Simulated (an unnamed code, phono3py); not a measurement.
# RbCl: how well the lattice conducts heat

RbCl, cubic, space group Fm3̄m (No. 225), a = 6.377 Å. LDA force constants from the unnamed code, conductivity by phono3py, at the computed lattice constants; third-order terms from a 3 × 3 × 3 supercell, between atoms up to 4.7 Å apart, 17 × 17 × 17 phonon wavevectors.

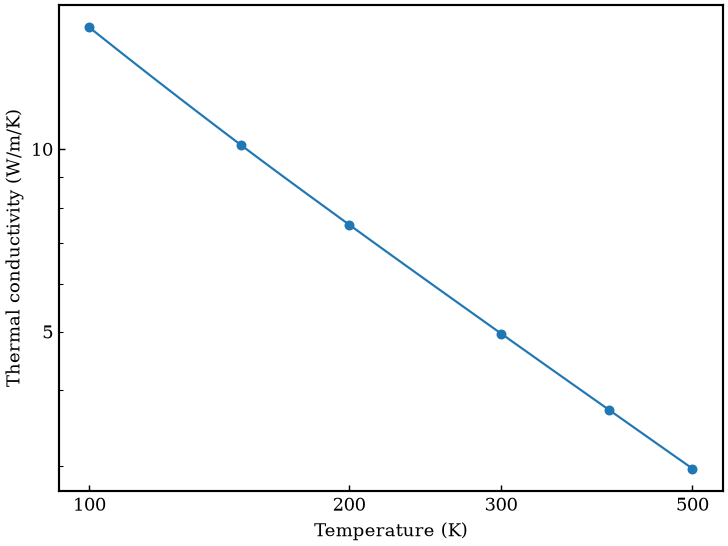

At 300 K the lattice conducts 5.0 W/m/K. From 300 K up the conductivity falls as T to the power −1.00, close to the 1/T that scattering between three phonons gives. Three-phonon scattering and scattering by natural isotopes are included in the relaxation-time approximation, which counts normal processes as resistive and so tends to lie low. Four-phonon processes, which would lower the values, aren't included, nor are surfaces and defects, which limit real samples at low temperature.

What the underlying runs cost (LDA, RbCl, 2 atoms in the unit cell, third-order supercell 3×3×3, dense mesh 17×17×17), all on 16 threads of Arm Neoverse V2, shared host:

| program | run | k-mesh | cutoff | q-mesh | supercell | wall time |
| --- | --- | --- | --- | --- | --- | --- |
| unnamed code | finite-displacement phonons and thermal conductivity | 6×6×6 | 420 eV | 6×6×6 | – | 13 min |
| phono3py | three-phonon scattering from given force constants | – | – | – | 6×6×6 | 9.6 s |
